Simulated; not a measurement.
# Collinear magnetic orders of hypothetical MgCo3B, part 2 of 2

Does hypothetical MgCo3B prefer parallel or opposed moments?

Plane-wave spin-polarised DFT; first run at PBE; each input names its own settings.

So far, largest site moment (μB): step 4 (start 1: ferro +++) 0.727.

## (5) Run 2 (antiferro q=(0,1/2,1/2) +−+−+−)

Level of this step: PBE; plane-wave spin-polarised DFT, collinear, default PAW files, self-consistent single point.

Wavevectors q are in fractions of the reciprocal vectors of the first cell as typed.

Opposed moments come next; the k mesh has the same density, so that energies compare.

This order needs a doubled cell of 10 atoms.

File input.yaml:

```yaml
crystal:
  lattice:
    - [3.8406775, 0.0, 0.0]
    - [0.0, 7.681355, 0.0]
    - [0.0, 3.8406775, 3.8406775]
  atoms:
    - { symbol: Mg, position: [0.0, 0.0, 0.0] }
    - { symbol: Mg, position: [0.0, 0.5, 0.0] }
    - { symbol: Co, position: [0.0, 0.0, 0.5], spin: 2.0 }
    - { symbol: Co, position: [0.0, 0.5, 0.5], spin: -2.0 }
    - { symbol: Co, position: [0.5, 0.75, 0.5], spin: 2.0 }
    - { symbol: Co, position: [0.5, 0.25, 0.5], spin: -2.0 }
    - { symbol: Co, position: [0.5, 0.25, 0.0], spin: 2.0 }
    - { symbol: Co, position: [0.5, 0.75, 0.0], spin: -2.0 }
    - { symbol: B, position: [0.5, 0.0, 0.5] }
    - { symbol: B, position: [0.5, 0.5, 0.5] }
magnetization:
  spin_polarized: true
kpoints:
  mp_grid: { grid: [10, 5, 10] }
hamiltonian:
  xc: pbe
scf:
  occupations: { method: fermi_dirac, width: 0.1 }
  lower_state_search: "off"
checkpoint:
  write: ground.run
  compress: false
  write_wavefunctions: false
  write_every: 100000
```

Command:

```sh
$ dft run input.yaml --threads 2 --pin off --max-ram 5120MiB --backend cpu --events-out ev --progress --plain --runs-dir out
```

Numbers of over 12 decimals in the logs are rounded to 6 here.

Output:

```text
[...]
Crystal: 10 atoms, lattice volume = 113.306 Å³
Basis set: ecut = 420 eV, 2233 PW (Γ)
Bands: 84, of which v1, the nominal top of the filled ones, is band 64 counted from 1 (63 counted from 0)
Symmetry: 4 space group operations
[...]
k-points: 108 of 500 (time reversal used)
[...]
Starting moments: Σ|m| = 12 μB on 6 of 10 sites
Starting magnetic order: antiferromagnet; a translation exchanges its spin sublattices: spin-degenerate at every k-point
[...]
SCF iter   1: F=—  HF=-34919.468854 eV  |F-HF|=—  |Δ(HF+E_count)|=         —  Δρ=7.37e-2 (↑7.37e-2 ↓7.37e-2)  dr2=1.49e1  dr2_m=2.40e0  M=0.000 μB ∫|m|=8.473 μB  β_m=0.30  ethr=3.10e-3  ⟨swp⟩=5.4  Hψ=28905  notcnv=0  defer=279
[...]
SCF iter  31: F=-34917.165791 eV  HF=-34917.165791 eV  |F-HF|=7.01e-8  |Δ(HF+E_count)|=   6.81e-8  Δρ=5.08e-6 (↑5.08e-6 ↓5.08e-6)  dr2=7.58e-8  dr2_m=2.81e-9  M=0.000 μB ∫|m|=1.816 μB  ethr=7.81e-11  ⟨swp⟩=1.2  Hψ=21030  notcnv=0
SCF 1 converged in 31 iterations: F = -34917.165791 eV  dr2 = 7.58e-8
[...]
SCF converged after 31 iterations
Magnetization: 0.0000 μB (64.0000 up, 64.0000 down)
Absolute magnetization: 1.8542 μB (∫|ρ↑−ρ↓|, with the PAW one-centre terms)
[...]
Per-site moments (μB) at R_I (Å): [(-2.306761551101275e-8, 1.120255), (2.3067615517263958e-8, 1.120255), (0.742920, 0.792140), (-0.742920, 0.792140), (-5.97486851702566e-5, 0.792140), (5.97486851702778e-5, 0.792140), (-5.974868517042957e-5, 0.792140), (5.974868517043019e-5, 0.792140), (-0.010440, 0.792140), (0.010440, 0.792140)]
Free energy (F): -34917.165791 eV
[...]
Internal energy: -34916.758511 eV  (E = F + TS)
E sigma→0 (E₀):  -34916.962151 eV
Entropy (-TS):   -0.407279 eV (-40.728 meV/atom)
Fermi energy:    13.700958 eV
[...]
```

Wall time 2.4 min (2 threads of Arm Neoverse V2, shared host); peak memory 1.2 GiB.

Site moment by atom:

| atom | site moment (μB) |
| --- | --- |
| Mg1 | 0.000 |
| Mg2 | 0.000 |
| Co3 | 0.743 |
| Co4 | -0.743 |
| Co5 | 0.000 |
| Co6 | 0.000 |
| Co7 | 0.000 |
| Co8 | 0.000 |
| B9 | -0.010 |
| B10 | 0.010 |

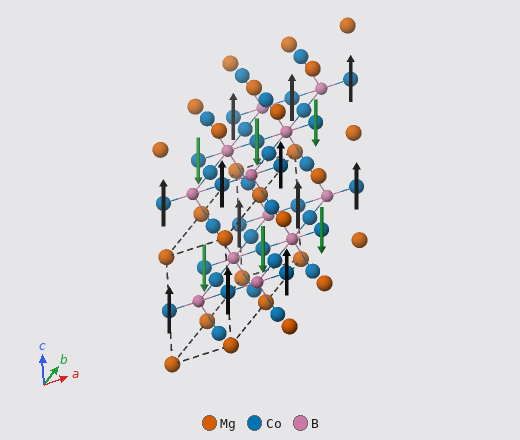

Site moment as arrows, the longest 0.743 μB. Up and down stand for the sign. Arrows give size and sign along the axis of quantisation, drawn up and down the page. The two directions have two colours. 2×1×2 cells are drawn. Some periodic images of atoms are drawn too.

The run ends antiferromagnetic, with moments up to 0.743 μB; some typed moments fell under 0.15 μB, 16.7 meV an atom above the first run in free energy.

## (6) Start 3: antiferro q=(1/2,1/2,1/2) +−+−+−

The density is converged from the given moments; the state reached depends on that start.

The cell is doubled to 10 atoms to hold this order.

This run holds the same structure in another cell (a 3.841 → 7.681 Å, b 7.681 → 5.432 Å, α 45.0 → 60.0°, β 90.0 → 45.0°, γ 90.0 → 45.0°).

input.yaml, the sections that differ from step 5:

```yaml
crystal:
  lattice:
    - [7.681355, 0.0, 0.0]
    - [3.8406775, 3.8406775, 0.0]
    - [3.8406775, 0.0, 3.8406775]
  atoms:
    - { symbol: Mg, position: [0.0, 0.0, 0.0] }
    - { symbol: Mg, position: [0.5, 0.0, 0.0] }
    - { symbol: Co, position: [0.5, 0.5, 0.5], spin: 2.0 }
    - { symbol: Co, position: [0.0, 0.5, 0.5], spin: -2.0 }
    - { symbol: Co, position: [0.0, 0.0, 0.5], spin: 2.0 }
    - { symbol: Co, position: [0.5, 0.0, 0.5], spin: -2.0 }
    - { symbol: Co, position: [0.0, 0.5, 0.0], spin: 2.0 }
    - { symbol: Co, position: [0.5, 0.5, 0.0], spin: -2.0 }
    - { symbol: B, position: [0.75, 0.5, 0.5] }
    - { symbol: B, position: [0.25, 0.5, 0.5] }
kpoints:
  mp_grid: { grid: [5, 10, 10] }
# magnetization, hamiltonian, scf, checkpoint: as in step 5
```

Output:

```text
[...]
Crystal: 10 atoms, lattice volume = 113.306 Å³
Basis set: ecut = 420 eV, 2229 PW (Γ)
Bands: 84, of which v1, the nominal top of the filled ones, is band 64 counted from 1 (63 counted from 0)
Symmetry: 12 space group operations
[...]
k-points: 58 of 500
[...]
Starting moments: Σ|m| = 12 μB on 6 of 10 sites
[...]
Free energy (F): -34917.135653 eV
[...]
Internal energy: -34916.677642 eV  (E = F + TS)
E sigma→0 (E₀):  -34916.906648 eV
Entropy (-TS):   -0.458011 eV (-45.801 meV/atom)
Fermi energy:    13.657175 eV
[...]
[key lines of the parts left out:]
SCF converged after 31 iterations
Magnetization: 0.0000 μB (64.0000 up, 64.0000 down)
```

Run time: 40 s. Hardware: 2 threads; peak memory 0.9 GiB.

The site moment vanishes on all atoms.

The run ends non-magnetic by the rule used here (no moment over 0.15 μB; the largest is 0.000), 19.7 meV an atom above the first run in free energy.

## (7) Run 4 (antiferro q=(0,0,1/2) +−+−+−)

The cell is doubled to 10 atoms to hold this order.

This run holds the same structure in another cell (a 7.681 → 3.841 Å, b 5.432 → 3.841 Å, c 5.432 → 7.681 Å, α 60.0 → 90.0°, β 45.0 → 90.0°, γ 45.0 → 90.0°).

input.yaml, the sections that differ from step 6:

```yaml
crystal:
  lattice:
    - [3.8406775, 0.0, 0.0]
    - [0.0, 3.8406775, 0.0]
    - [0.0, 0.0, 7.681355]
  atoms:
    - { symbol: Mg, position: [0.0, 0.0, 0.0] }
    - { symbol: Mg, position: [0.0, 0.0, 0.5] }
    - { symbol: Co, position: [0.0, 0.5, 0.25], spin: 2.0 }
    - { symbol: Co, position: [0.0, 0.5, 0.75], spin: -2.0 }
    - { symbol: Co, position: [0.5, 0.0, 0.25], spin: 2.0 }
    - { symbol: Co, position: [0.5, 0.0, 0.75], spin: -2.0 }
    - { symbol: Co, position: [0.5, 0.5, 0.0], spin: 2.0 }
    - { symbol: Co, position: [0.5, 0.5, 0.5], spin: -2.0 }
    - { symbol: B, position: [0.5, 0.5, 0.25] }
    - { symbol: B, position: [0.5, 0.5, 0.75] }
kpoints:
  mp_grid: { grid: [10, 10, 5] }
# magnetization, hamiltonian, scf, checkpoint: as in step 6
```

Output:

```text
[...]
Crystal: 10 atoms, lattice volume = 113.306 Å³
Basis set: ecut = 420 eV, 2249 PW (Γ)
Bands: 84, of which v1, the nominal top of the filled ones, is band 64 counted from 1 (63 counted from 0)
Symmetry: 8 space group operations
[...]
k-points: 63 of 500 (time reversal used)
[...]
Starting moments: Σ|m| = 12 μB on 6 of 10 sites
[...]
Per-site moments (μB) at R_I (Å): [(-0.00579119, 1.120255), (0.00579119, 1.120255), (0.532708, 0.792140), (-0.532708, 0.792140), (0.532708, 0.792140), (-0.532708, 0.792140), (0.501160, 0.792140), (-0.501160, 0.792140), (-0.021549, 0.792140), (0.021549, 0.792140)]
Free energy (F): -34917.166977 eV
[...]
Internal energy: -34916.747062 eV  (E = F + TS)
E sigma→0 (E₀):  -34916.957020 eV
Entropy (-TS):   -0.419915 eV (-41.991 meV/atom)
Fermi energy:    13.711163 eV
[...]
[key lines of the parts left out:]
SCF converged after 27 iterations
Magnetization: 0.0000 μB (64.0000 up, 64.0000 down)
```

The job ended after 64 s (2 threads; peak memory 0.85 GiB).

The run ends antiferromagnetic, with moments up to 0.533 μB, 16.5 meV an atom above the first run in free energy.

## (8) Ranking

Lowest of the starts tried; no proof of the ground state; «order kept» is no where a typed moment turned over or fell under 0.15 μB. Ranking, by row:

| typed order | final state | order kept | energy over the lowest (meV an atom) | energy (meV a magnetic atom) | largest moment (μB) | net moment (μB a cell) | atoms |
| --- | --- | --- | --- | --- | --- | --- | --- |
| ferro +++ | ferromagnetic | yes | 0 | 0 | 0.727 | 2.024 | 5 |
| antiferro q=(0,0,1/2) +-+-+- | antiferromagnetic | yes | 16.54 | 27.56 | 0.533 | 0 | 10 |
| antiferro q=(0,1/2,1/2) +-+-+- | antiferromagnetic | no | 16.66 | 27.76 | 0.743 | 0 | 10 |
| antiferro q=(1/2,1/2,1/2) +-+-+- | non-magnetic | no | 19.67 | 32.78 | 0 | 0 | 10 |

## (9) Results

| Item | Value |
| --- | --- |
| lowest state found | ferromagnetic (typed ferro +++) |
| largest site moment in that state | 0.727 μB |
| net moment a cell in that state | 2.02 μB |
| next state | antiferromagnetic, 27.6 meV a magnetic atom higher |

What this shows: Of the runs that finished, the ferromagnetic state from the start «ferro +++» lies lowest, with moments up to 0.727 μB, 28 meV a magnetic atom below the next, an antiferromagnetic state. 2 of 4 starts lost or turned typed moments, so their energies belong to the state reached, not the one typed. These are free energies at a smearing of 0.1 eV. Over both relaxations the volume changed by +5.2 %. The shortest Co–Co distance went from 2.67 to 2.72 Å.

Caveats: Only free energies at a smearing of 0.1 eV are compared; with states at the Fermi level the differences shift at zero width. Only the starts of this study were tried, which is no proof of the ground state: further patterns and wavevectors are not in the ranking. The program's own search for lower states was off in the run that this rests on. The compound is invented; its stability against other structures was not tested.

[Logs and program files are shortened in this print: banners, set-up blocks, solver, clock and traceback lines can be left out without a mark of their own.]

[Logs are printed without paths, hosts, clocks, repeated set-up lines and the standing remarks that a program may print on its own settings, such as how far it seeks lower states.]

[Hosts, paths, dates, database ids (printed as entryN), source tags and the programs' standing remarks are cut or masked in the printed files.]

[Where a cell is said to come from a database of computed structures, the database is the Materials Project.]
